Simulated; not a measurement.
**The substitutional impurity Al_Hf in HfO2 (P2_1/c) at charge +1**

One charge state (+1) of a substitutional impurity in HfO2 (P2_1/c), run in a cell of 96 host atoms with 1 Hf taken out and 1 Al put in.

Method: plane-wave PAW DFT, r2SCAN; relaxation and single points of a defect supercell at fixed charge in a uniform background.

**1. Starting point**

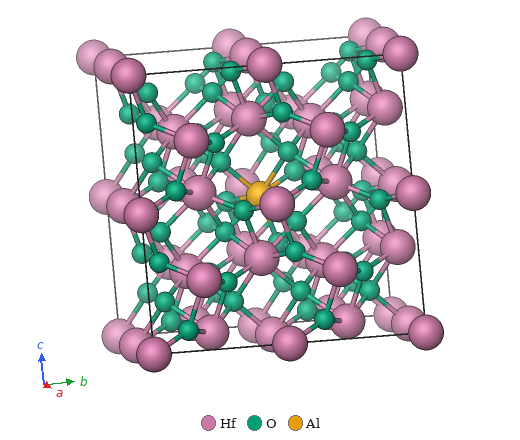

The starting structure, seen slightly off an axis (hafnium pink, oxygen teal, aluminium orange). Bonds to atoms that aren't drawn are left out. Some periodic images of atoms are drawn too.

The cell holds 96 atoms: 31 Hf, 64 O and 1 Al. Cell: a = 10.229 Å, b = 10.363 Å, c = 10.593 Å, α = 90.0°, β = 99.5°, γ = 90.0°. It derives from HfO2 (space group P2_1/c). Nearest the centre at fractional (0.638, 0.521, 0.604): Al88 at 0.00 Å, O93 at 2.04 Å, O22 at 2.05 Å, O68 at 2.14 Å, O84 at 2.14 Å, O91 at 2.16 Å, O53 at 2.24 Å, O90 at 2.25 Å. The cell carries charge +1.

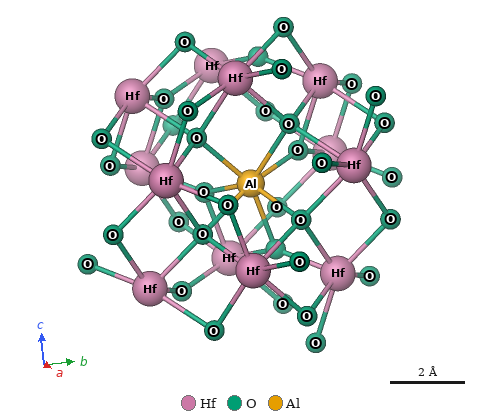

The atoms within 5 Å of the centre.

Screening for the image-charge correction: ε∞ = principal values (4.69, 5.07, 5.10), ε0 = principal values (14.94, 18.84, 20.97), from a response run on this crystal (DFPT, PBEsol) at that run's own cell.

The cell's shortest repeat is 10.2 Å.

**2. Relaxation, r2SCAN**

Each atom starts 0.05 Å or so off its site in a random direction. Forces are taken at one point at (¼, ¼, ¼). The cell holds 1 electron fewer than the neutral one, with a uniform background that keeps it neutral on the whole.

Input file qp1.relax/input.yaml:

```yaml
crystal:
  lattice:
    - [10.2294522, 0.0, 0.00878038]
    - [0.0, 10.36262891, 0.0]
    - [-1.75043947, 0.0, 10.44767384]
  atoms:
    - { symbol: Hf, position: [0.13808868, 0.22908634, 0.35413073] }
    - { symbol: Hf, position: [0.36191132, 0.47908634, 0.39586927] }
[... 2 atom lines left out ...]
    - { symbol: O, position: [0.22399851, 0.37118579, 0.48921099] }
[... 5 atom lines left out ...]
    - { symbol: O, position: [0.46502867, 0.33326225, 0.32786842] }
[... 2 atom lines left out ...]
    - { symbol: Hf, position: [0.36191132, 0.47908634, 0.89586927] }
    - { symbol: Hf, position: [0.36191132, 0.27091366, 0.64586927] }
[... 6 atom lines left out ...]
    - { symbol: O, position: [0.46502867, 0.41673775, 0.57786842] }
    - { symbol: O, position: [0.46502867, 0.33326225, 0.82786842] }
[... 6 atom lines left out ...]
    - { symbol: O, position: [0.27600149, 0.62118579, 0.26078901] }
[... 4 atom lines left out ...]
    - { symbol: O, position: [0.46502867, 0.83326225, 0.32786842] }
    - { symbol: O, position: [0.03497133, 0.58326225, 0.42213158] }
[... 2 atom lines left out ...]
    - { symbol: Hf, position: [0.36191132, 0.77091366, 0.64586927] }
[... 2 atom lines left out ...]
    - { symbol: O, position: [0.27600149, 0.62118579, 0.76078901] }
    - { symbol: O, position: [0.27600149, 0.62881421, 0.51078901] }
[... 1 atom line left out ...]
    - { symbol: O, position: [0.03497133, 0.66673775, 0.67213158] }
    - { symbol: O, position: [0.46502867, 0.91673775, 0.57786842] }
    - { symbol: O, position: [0.46502867, 0.83326225, 0.82786842] }
    - { symbol: O, position: [0.03497133, 0.58326225, 0.92213158] }
    - { symbol: Hf, position: [0.63808868, 0.22908634, 0.35413073] }
    - { symbol: Hf, position: [0.86191132, 0.47908634, 0.39586927] }
[... 2 atom lines left out ...]
    - { symbol: O, position: [0.72399851, 0.37118579, 0.48921099] }
[... 2 atom lines left out ...]
    - { symbol: O, position: [0.72399851, 0.37881421, 0.23921099] }
[... 4 atom lines left out ...]
    - { symbol: Hf, position: [0.63808868, 0.22908634, 0.85413073] }
    - { symbol: Hf, position: [0.86191132, 0.47908634, 0.89586927] }
    - { symbol: Hf, position: [0.86191132, 0.27091366, 0.64586927] }
[... 1 atom line left out ...]
    - { symbol: O, position: [0.72399851, 0.37118579, 0.98921099] }
    - { symbol: O, position: [0.77600149, 0.12118579, 0.76078901] }
    - { symbol: O, position: [0.77600149, 0.12881421, 0.51078901] }
    - { symbol: O, position: [0.72399851, 0.37881421, 0.73921099] }
    - { symbol: O, position: [0.53497133, 0.16673775, 0.67213158] }
    - { symbol: O, position: [0.96502867, 0.41673775, 0.57786842] }
    - { symbol: O, position: [0.96502867, 0.33326225, 0.82786842] }
[... 1 atom line left out ...]
    - { symbol: Hf, position: [0.63808868, 0.72908634, 0.35413073] }
[... 3 atom lines left out ...]
    - { symbol: O, position: [0.72399851, 0.87118579, 0.48921099] }
    - { symbol: O, position: [0.77600149, 0.62118579, 0.26078901] }
    - { symbol: O, position: [0.77600149, 0.62881421, 0.01078901] }
[... 1 atom line left out ...]
    - { symbol: O, position: [0.53497133, 0.66673775, 0.17213158] }
[... 2 atom lines left out ...]
    - { symbol: O, position: [0.53497133, 0.58326225, 0.42213158] }
    - { symbol: Hf, position: [0.63808868, 0.72908634, 0.85413073] }
[... 1 atom line left out ...]
    - { symbol: Hf, position: [0.86191132, 0.77091366, 0.64586927] }
    - { symbol: Al, position: [0.63808868, 0.52091366, 0.60413073] }
[... 1 atom line left out ...]
    - { symbol: O, position: [0.77600149, 0.62118579, 0.76078901] }
    - { symbol: O, position: [0.77600149, 0.62881421, 0.51078901] }
    - { symbol: O, position: [0.72399851, 0.87881421, 0.73921099] }
    - { symbol: O, position: [0.53497133, 0.66673775, 0.67213158] }
[... 2 atom lines left out ...]
    - { symbol: O, position: [0.53497133, 0.58326225, 0.92213158] }
  host:
    repeats: [2, 2, 2]
    atoms:
      - { symbol: Hf, position: [0.27617736, 0.45817268, 0.70826145] }
      - { symbol: Hf, position: [0.72382264, 0.95817268, 0.79173855] }
      # ... 10 more atoms of the perfect host
total_charge: 1
basis:
  ecutwfc: 500
  xc_grid: 2
hamiltonian:
  xc: r2scan
  pseudopotentials: { kind: paw, paw: { folder: soft_1 } }
kpoints:
  mp_grid: { grid: [1, 1, 1], shift: [0.25, 0.25, 0.25] }
scf:
  occupations: { method: fixed }
  max_iter: 80
output:
  forces: true
  charged_corrections:
    epsilon: [[5.04, 0.0, 0.14], [0.0, 5.07, 0.0], [0.14, 0.0, 4.75]]
    static_epsilon: [[20.65, 0.0, 1.35], [0.0, 18.84, 0.0], [1.35, 0.0, 15.26]]
    defect_position: [0.638089, 0.520914, 0.604131]
relax:
  f_tol: 0.02
  max_steps: 80
  random_displacement: { amplitude: 0.05, seed: 1174 }
checkpoint:
  write: "../qp1.relax.run"
  compress: false
  write_wavefunctions: true
  write_every: 100000
```

The run is started by

```console
> dft run input.yaml --threads 5 --pin off --max-ram 37683MiB --backend cuda --events-out ev --progress --plain --runs-dir out
```

Numbers of over 12 decimals in the logs are rounded to 6 here.

What it wrote:

```text
[... repeated set-up lines and file paths are left out, and long positions are rounded to six places ...]
Engine: dft, x86_64-unknown-linux-gnu
Pseudopotentials: kind: paw
Pseudopotential: Hf, paw, valence charge 26, recommended cutoff 500 eV (meta_gga), soft_1/Hf.paw
Pseudopotential: O, paw, valence charge 6, recommended cutoff 500 eV (meta_gga), soft_1/O.paw
Pseudopotential: Al, paw, valence charge 3, recommended cutoff 500 eV (meta_gga), soft_1/Al.paw
Functional definition: r2SCAN
  parameter k0 = 0.174
  parameter k1 = 0.065
  parameter a1 = 4.9479
  exchange = r2scan_x(k0 = k0, k1 = k1, a1 = a1)
  correlation = r2scan_c
device memory: the entry about to start is reckoned to put 7.2 GiB on a device that reports 78.6 GiB free
GPU FFT provider: cuFFT
GPU libraries: cuBLAS 13.8.2, cuFFT 12.4.0, cuSOLVER 12.3.4
Crystal: 96 atoms, lattice volume = 1107.655 Å³
Basis set: ecut = 500 eV, 28081 PW (Γ), exchange–correlation on 150×160×160 points (8 copies of the dense FFT grid, shifted against one another)
Bands: 716, of which v1, the nominal top of the filled ones, is band 596 counted from 1 (595 counted from 0)
Symmetry: 1 space group operations
k-points: 1
Non-local potential: Hf, projectors of the file, l = 0: 3, l = 1: 2, l = 2: 2, l = 3: 3
Non-local potential: O, projectors of the file, l = 0: 2, l = 1: 2, l = 2: 1
Non-local potential: Al, projectors of the file, l = 0: 2, l = 1: 2, l = 2: 1
PAW form: soft (Blöchl's): semilocal exchange-correlation on the pseudo side does not see the compensation charge
PAW frozen core: Hf, regenerated for the run's functional (the file was generated under x = pbe(κ = 0.804, μ = 0.219515), c = pbe(β = 0.066725))
PAW frozen core: O, regenerated for the run's functional (the file was generated under x = pbe(κ = 0.804, μ = 0.219515), c = pbe(β = 0.066725))
PAW frozen core: Al, regenerated for the run's functional (the file was generated under x = pbe(κ = 0.804, μ = 0.219515), c = pbe(β = 0.066725))
PAW one-centre angular grid: Hf, 974 points (default); XC on 224 Gauss nodes
PAW one-centre angular grid: O, 302 points (default); XC on 160 Gauss nodes
PAW one-centre angular grid: Al, 302 points (default); XC on 160 Gauss nodes
Initial density: superposition of atomic densities (chi_scale 0.1, normalization cell, long waves kept (reshape's long-wave potential 0.46 eV rms))
Initial wavefunctions: pseudopotential atomic-orbital guess
GPU buffer pool allocated for 480000 grid points (all kernels)
GPU transforms: local potential: pruned to the plane-wave sphere, on 75×75×80; band sums: pruned to the plane-wave sphere, on 75×80×80
Functional: x = r2scan, c = r2scan; τ floored in thin density (d = 2e-4 eV/Å³)
SCF iter   1: F=—  HF=-524900.792425 eV  |F-HF|=—  |Δ(HF+E_count)|=         —  Δρ=9.88e-2  dr2=1.14e2  dr2_τ=5.49e0  ethr=3.10e-3  ⟨swp⟩=5.0  Hψ=1931  notcnv=0  defer=116
preconditioner: auto → Resta (q_TF=auto, 2.762 Å⁻¹)  ε∞=4.5  [insulator: Δε(μ)=0.289 eV  Ē_g=20.057 eV  n_scr=410 (ndim 8)  ℏωp=37.5 eV  f_vac=0.007  ε∞_Penn≈4.5]
SCF iter   2: F=—  HF=-524884.608685 eV  |F-HF|=—  |Δ(HF+E_count)|=    1.62e1  Δρ=5.51e-2  dr2=3.42e1  dr2_τ=2.62e0  ethr=3.10e-3  ⟨swp⟩=3.0  Hψ=1396  notcnv=0  defer=118
SCF iter   3: F=—  HF=-524882.006158 eV  |F-HF|=—  |Δ(HF+E_count)|=    2.60e0  Δρ=3.78e-2  dr2=1.93e1  dr2_τ=1.34e0  ethr=2.87e-3  ⟨swp⟩=3.0  Hψ=1272  notcnv=0  defer=116
SCF iter   4: F=—  HF=-524880.016777 eV  |F-HF|=—  |Δ(HF+E_count)|=    1.99e0  Δρ=1.74e-2  dr2=4.39e0  dr2_τ=2.98e-1  ethr=1.62e-3  ⟨swp⟩=3.0  Hψ=1064  notcnv=0  defer=118
SCF iter   5: F=—  HF=-524879.830497 eV  |F-HF|=—  |Δ(HF+E_count)|=   1.86e-1  Δρ=1.50e-2  dr2=2.96e0  dr2_τ=2.32e-1  ethr=3.68e-4  ⟨swp⟩=3.0  Hψ=1210  notcnv=0  defer=118
SCF iter   6: F=—  HF=-524879.749786 eV  |F-HF|=—  |Δ(HF+E_count)|=   8.07e-2  Δρ=9.38e-3  dr2=1.94e0  dr2_τ=6.36e-2  ethr=2.48e-4  ⟨swp⟩=3.0  Hψ=1015  notcnv=0  defer=118
SCF iter   7: F=—  HF=-524880.021838 eV  |F-HF|=—  |Δ(HF+E_count)|=   2.72e-1  Δρ=1.19e-2  dr2=2.45e0  dr2_τ=1.28e-1  ethr=1.63e-4  ⟨swp⟩=3.0  Hψ=1032  notcnv=0  defer=118
SCF iter   8: F=—  HF=-524879.862325 eV  |F-HF|=—  |Δ(HF+E_count)|=   1.60e-1  Δρ=7.87e-3  dr2=1.34e0  dr2_τ=1.55e-2  ethr=1.63e-4  ⟨swp⟩=2.0  Hψ=796  notcnv=0  defer=118
SCF iter   9: F=—  HF=-524879.762486 eV  |F-HF|=—  |Δ(HF+E_count)|=   9.98e-2  Δρ=5.81e-3  dr2=8.30e-1  dr2_τ=1.30e-2  ethr=1.12e-4  ⟨swp⟩=3.0  Hψ=616  notcnv=0  defer=118
SCF iter  10: F=—  HF=-524879.712718 eV  |F-HF|=—  |Δ(HF+E_count)|=   4.98e-2  Δρ=2.21e-3  dr2=1.13e-1  dr2_τ=2.51e-3  ethr=6.97e-5  ⟨swp⟩=3.0  Hψ=604  notcnv=0  defer=118
SCF iter  11: F=—  HF=-524879.737004 eV  |F-HF|=—  |Δ(HF+E_count)|=   2.43e-2  Δρ=1.02e-2  dr2=2.48e0  dr2_τ=5.79e-2  ethr=9.52e-6  ⟨swp⟩=3.0  Hψ=675  notcnv=0  defer=118  recentre
SCF iter  12: F=—  HF=-524879.725284 eV  |F-HF|=—  |Δ(HF+E_count)|=   1.17e-2  Δρ=2.24e-3  dr2=1.28e-1  dr2_τ=2.71e-3  ethr=9.52e-6  ⟨swp⟩=3.0  Hψ=1013  notcnv=0  defer=118
SCF iter  13: F=—  HF=-524879.731494 eV  |F-HF|=—  |Δ(HF+E_count)|=   6.21e-3  Δρ=2.11e-3  dr2=1.02e-1  dr2_τ=2.57e-3  ethr=9.52e-6  ⟨swp⟩=3.0  Hψ=603  notcnv=0  defer=118
SCF iter  14: F=—  HF=-524879.735314 eV  |F-HF|=—  |Δ(HF+E_count)|=   3.82e-3  Δρ=6.70e-4  dr2=7.35e-3  dr2_τ=2.05e-4  ethr=8.56e-6  ⟨swp⟩=2.0  Hψ=601  notcnv=0  defer=118
SCF iter  15: F=—  HF=-524879.703418 eV  |F-HF|=—  |Δ(HF+E_count)|=   3.19e-2  Δρ=3.98e-4  dr2=2.84e-3  dr2_τ=1.41e-4  ethr=6.17e-7  ⟨swp⟩=2.0  Hψ=1128  notcnv=0  defer=118
SCF iter  16: F=—  HF=-524879.703333 eV  |F-HF|=—  |Δ(HF+E_count)|=   8.49e-5  Δρ=2.06e-4  dr2=8.41e-4  dr2_τ=4.43e-5  ethr=2.38e-7  ⟨swp⟩=1.0  Hψ=600  notcnv=0  defer=118
SCF iter  17: F=—  HF=-524879.703326 eV  |F-HF|=—  |Δ(HF+E_count)|=   7.49e-6  Δρ=1.04e-4  dr2=1.45e-4  dr2_τ=9.54e-6  ethr=7.06e-8  ⟨swp⟩=2.0  Hψ=608  notcnv=0  defer=118
SCF iter  18: F=—  HF=-524879.703321 eV  |F-HF|=—  |Δ(HF+E_count)|=   4.60e-6  Δρ=7.74e-5  dr2=1.10e-4  dr2_τ=2.81e-6  ethr=1.22e-8  ⟨swp⟩=1.0  Hψ=600  notcnv=0  defer=118
SCF iter  19: F=—  HF=-524879.703322 eV  |F-HF|=—  |Δ(HF+E_count)|=   1.50e-6  Δρ=8.76e-5  dr2=1.74e-4  dr2_τ=6.27e-6  ethr=9.27e-9  ⟨swp⟩=2.0  Hψ=1012  notcnv=0  defer=118
SCF iter  20: F=—  HF=-524879.703320 eV  |F-HF|=—  |Δ(HF+E_count)|=   2.42e-6  Δρ=3.04e-5  dr2=1.89e-5  dr2_τ=3.12e-7  ethr=9.27e-9  ⟨swp⟩=1.0  Hψ=600  notcnv=0  defer=118
SCF iter  21: F=—  HF=-524879.703320 eV  |F-HF|=—  |Δ(HF+E_count)|=   6.55e-8  Δρ=2.47e-5  dr2=1.41e-5  dr2_τ=2.32e-7  ethr=8.39e-10  ⟨swp⟩=3.0  Hψ=1912  notcnv=0
[...]
relax step   5: F+E_penalty+E_count = -524882.38594769 eV  Δ(F+E_penalty+E_count) = -2.241e-2 eV  max|allowed force component| = 6.833e-2 eV/Å  Δτ_max = 0.0459 Å  (12 SCF iters, dr2 threshold 6.49e-6 eV, accepted)
relax step   6: F+E_penalty+E_count = -524882.38845589 eV  Δ(F+E_penalty+E_count) = -2.508e-3 eV  max|allowed force component| = 3.606e-2 eV/Å  Δτ_max = 0.0076 Å  (12 SCF iters, dr2 threshold 4.87e-7 eV, accepted)
relax step   7: F+E_penalty+E_count = -524882.38954073 eV  Δ(F+E_penalty+E_count) = -1.085e-3 eV  max|allowed force component| = 2.084e-2 eV/Å  Δτ_max = 0.0086 Å  (14 SCF iters, accepted)
SCF iter   1: F=—  HF=-524882.383841 eV  |F-HF|=—  |Δ(HF+E_count)|=         —  Δρ=1.80e-3  dr2=8.80e-2  dr2_τ=5.10e-3  ethr=7.84e-6  ⟨swp⟩=4.0  Hψ=1075  notcnv=0  defer=118
SCF iter   2: F=—  HF=-524882.457602 eV  |F-HF|=—  |Δ(HF+E_count)|=   7.38e-2  Δρ=8.75e-3  dr2=1.81e0  dr2_τ=5.24e-2  ethr=7.38e-6  ⟨swp⟩=2.0  Hψ=1206  notcnv=0  defer=118  recentre
SCF iter   3: F=—  HF=-524882.391027 eV  |F-HF|=—  |Δ(HF+E_count)|=   6.66e-2  Δρ=1.67e-3  dr2=7.55e-2  dr2_τ=1.52e-3  ethr=7.38e-6  ⟨swp⟩=2.0  Hψ=1013  notcnv=0  defer=118
SCF iter   4: F=—  HF=-524882.396459 eV  |F-HF|=—  |Δ(HF+E_count)|=   5.43e-3  Δρ=8.17e-4  dr2=1.79e-2  dr2_τ=1.02e-4  ethr=6.33e-6  ⟨swp⟩=1.0  Hψ=600  notcnv=0  defer=116
SCF iter   5: F=—  HF=-524882.402571 eV  |F-HF|=—  |Δ(HF+E_count)|=   6.11e-3  Δρ=2.16e-4  dr2=8.67e-4  dr2_τ=2.89e-5  ethr=1.50e-6  ⟨swp⟩=1.0  Hψ=600  notcnv=0  defer=116
SCF iter   6: F=—  HF=-524882.383188 eV  |F-HF|=—  |Δ(HF+E_count)|=   1.94e-2  Δρ=2.91e-4  dr2=2.27e-3  dr2_τ=4.94e-5  ethr=7.28e-8  ⟨swp⟩=2.0  Hψ=601  notcnv=0  defer=116
SCF iter   7: F=—  HF=-524882.383183 eV  |F-HF|=—  |Δ(HF+E_count)|=   4.77e-6  Δρ=4.47e-5  dr2=4.05e-5  dr2_τ=2.96e-6  ethr=7.28e-8  ⟨swp⟩=1.0  Hψ=600  notcnv=0  defer=116
SCF iter   8: F=—  HF=-524882.389624 eV  |F-HF|=—  |Δ(HF+E_count)|=   6.44e-3  Δρ=5.47e-5  dr2=8.05e-5  dr2_τ=1.34e-6  ethr=3.40e-9  ⟨swp⟩=1.0  Hψ=716  notcnv=0  defer=116
SCF iter   9: F=—  HF=-524882.389623 eV  |F-HF|=—  |Δ(HF+E_count)|=   6.96e-7  Δρ=3.52e-5  dr2=3.38e-5  dr2_τ=4.11e-7  ethr=3.40e-9  ⟨swp⟩=1.0  Hψ=600  notcnv=0  defer=116
SCF iter  10: F=-524882.389623 eV  HF=-524882.389623 eV  |F-HF|=3.17e-8  |Δ(HF+E_count)|=   4.55e-7  Δρ=2.26e-6  dr2=6.16e-8  dr2_τ=1.23e-8  ethr=8.39e-12  ⟨swp⟩=3.0  Hψ=2512  notcnv=0
SCF 8 converged in 10 iterations: F = -524882.389623 eV  dr2 = 6.16e-8
relax step   8: F+E_penalty+E_count = -524882.38962266 eV  Δ(F+E_penalty+E_count) = -8.193e-5 eV  max|allowed force component| = 1.744e-2 eV/Å  Δτ_max = 0.0025 Å  (10 SCF iters, accepted)
NSCF: frozen V_eff on 1 k-points
the band table was solved once a step of the walk had ended and its energy, with any forces and stress, was formed, with the checks that follow a solve (2931 applications of the Hamiltonian). They found nothing against the state; [...]
iter 1 solved again at ethr=5.18e-12 eV; its pass at ethr=3.10e-3 eV (dr2=6.18e-8 eV) is discarded
SCF iter   1: F=—  HF=-524882.389623 eV  |F-HF|=—  |Δ(HF+E_count)|=         —  Δρ=2.26e-6  dr2=6.16e-8  dr2_τ=1.23e-8  ethr=5.18e-12  ⟨swp⟩=2.0  Hψ=2584  notcnv=0
SCF iter   2: F=—  HF=-524882.389623 eV  |F-HF|=—  |Δ(HF+E_count)|=   3.12e-8  Δρ=8.82e-6  dr2=1.96e-6  dr2_τ=4.83e-8  ethr=5.17e-12  ⟨swp⟩=4.0  Hψ=1913  notcnv=0  recentre
SCF iter   3: F=—  HF=-524882.389623 eV  |F-HF|=—  |Δ(HF+E_count)|=   1.62e-8  Δρ=6.11e-6  dr2=9.66e-7  dr2_τ=2.40e-8  ethr=5.17e-12  ⟨swp⟩=2.0  Hψ=1019  notcnv=0
SCF iter   4: F=-524882.389623 eV  HF=-524882.389623 eV  |F-HF|=3.14e-9  |Δ(HF+E_count)|=   1.06e-8  Δρ=9.25e-7  dr2=1.18e-8  dr2_τ=6.65e-10  ethr=5.17e-12  ⟨swp⟩=2.0  Hψ=1451  notcnv=0
SCF 9 converged in 4 iterations: F = -524882.389623 eV  dr2 = 1.18e-8
NSCF: frozen V_eff on 1 k-points
the band table was solved once a step of the walk had ended and its energy, with any forces and stress, was formed, with the checks that follow a solve (2242 applications of the Hamiltonian). They found nothing against the state; [...]
SCF converged after 4 iterations
Free energy (F): -524882.389623 eV
Harris-Foulkes:  -524882.389623 eV  (|F-HF|=3.14e-9)
Internal energy: -524882.389623 eV  (E = F + TS)
E sigma→0 (E₀):  -524882.389623 eV
Fermi energy:    12.172630 eV
--- Per-component energies (eV) ---
  E_band       = -2453.053570
  E_kinetic    = 23444.816389
  E_local      = -233590.477724  (includes V_loc(G=0)·N_el)
  E_nonlocal   = 5214.408144
  E_hartree    = 110947.322926
  E_xc         = -12399.101185
  E_vxc        = -15276.565582  (∫ρ·V_xc dr)
  E_paw        = -250444.610035  (= ΣΔE_a)
  E_vpaw       = -4987.750769  (= ΣTr[D̂ρ^β])
  E_aug_tail   = 0.019934  (compensation charges beyond the density's cutoff)
  E_vtau       = 847.850923  (kinetic-family band-sum trace: ∫τ·v_τ [+ j·A + Jᵃ·Aᵃ] dr)
  E_ewald      = -168062.631909
  E_core_change = 7.863838  (= ΣΔE_core)
  E_smearing   = -0.000000  (= −TS)
  E_closure    = -0.000000  (closes the sum)
  E_deformation_potential = 21.899258  (in the stress; not in F)
  Σ components = -524882.389623   (vs F -524882.389623, Δ=0.00e0)
--- Forces (eV/Å), atoms counted from 1 ---
  atom   1  Hf     0.00382566     0.00406648     0.00350881
  atom   2  Hf    -0.01756366     0.00125927    -0.01665331
  [... 19 atoms left out ...]
  atom  22  O      0.00441310    -0.00168025     0.01061901
  [... 30 atoms left out ...]
  atom  53  O     -0.00142560     0.00070221     0.00010894
  [... 14 atoms left out ...]
  atom  68  O      0.00157193    -0.00148652     0.00246580
  [... 15 atoms left out ...]
  atom  84  O      0.00071937     0.00295536    -0.00148838
  atom  85  Hf    -0.00506379    -0.00173142    -0.00816360
  [... 2 atoms left out ...]
  atom  88  Al     0.00835884     0.00190157     0.00275527
  [... 1 atom left out ...]
  atom  90  O      0.00444952     0.00038118     0.00125476
  atom  91  O     -0.00182551     0.00314959    -0.00136936
  [... 1 atom left out ...]
  atom  93  O      0.00508988    -0.00086071     0.00325235
  [... 3 atoms left out ...]
  max |Σ_I F_I| component: 1.40e-3 eV/Å
--- Charged-cell corrections in eV (Makov–Payne, q = +1.000 e, ε = [[20.650, 0.000, 1.350], [0.000, 18.840, 0.000], [1.350, 0.000, 15.260]]) ---
  F (periodic)     = -524882.389623  (uncorrected; the corrections below are reported, never added to it)
  E_corr1          = +0.108513  (monopole, q²α_M/2ε̄L, of the cell on which ε is isotropic)
  F Makov-Payne    = -524882.281109  (F + E_corr1; no measured alignment; for a localised charge, not one spread in a band: unchecked)
  no potential alignment in this run, which stands beside a crystal: run the host's input off dft write-host-input, and read the two finished runs by dft place-levels (neither reads a slab, a wire or a sheet, whose cell leaves a vacuum)
--- Band table (eV) ---
  k-point 0: bands = ["-49.8054", "-49.7325", "-49.7263", "-49.6896", [... 708 left out ...] "21.5087", "21.5537", "21.6015", "21.6659"]
--- Relaxed structure (8 steps of the walk, 8 accepted, 0 SCFs on fresh bases) ---
  F+E_penalty+E_count = -524882.38962266 eV   max|allowed force component| = 1.744e-2 eV/Å
  atoms:
    - { symbol: Hf, position: [0.136908, 0.229149, 0.353858] }
    - { symbol: Hf, position: [0.360384, 0.477797, 0.394775] }
    [... 19 atoms left out ...]
    - { symbol: O, position: [0.469281, 0.413436, 0.574752] }
    [... 30 atoms left out ...]
    - { symbol: O, position: [0.717496, 0.371660, 0.489193] }
    [... 14 atoms left out ...]
    - { symbol: O, position: [0.721183, 0.398398, 0.730774] }
    [... 15 atoms left out ...]
    - { symbol: O, position: [0.533163, 0.580062, 0.425252] }
    - { symbol: Hf, position: [0.640924, 0.725151, 0.854460] }
    [... 2 atoms left out ...]
    - { symbol: Al, position: [0.624369, 0.508813, 0.585331] }
    [... 1 atom left out ...]
    - { symbol: O, position: [0.795222, 0.639963, 0.780575] }
    - { symbol: O, position: [0.766496, 0.619183, 0.522326] }
    [... 1 atom left out ...]
    - { symbol: O, position: [0.545033, 0.650323, 0.671070] }
    [... 3 atoms left out ...]
```

Elapsed: 21 s, on 1 × NVIDIA H100 80GB HBM3 with 5 threads of AMD EPYC 7R13 (Zen 3), shared host; peak memory 2.7 GiB; 34 s of CPU time.

(Part 1 of 2 ends here.)

[Logs are printed without paths, hosts, clocks, repeated set-up lines and the standing remarks that a program may print on its own settings, such as how far it seeks lower states.]

[Hosts, paths, dates, database ids (printed as entryN), source tags and the programs' standing remarks are cut or masked in the printed files.]

[A defect's name tells the site on which it was built; relaxed atoms can leave that site.]

[For some hosts the program warned that the k-mesh of the response run may be too coarse for force constants and the static dielectric constant; such warnings are not shown here.]
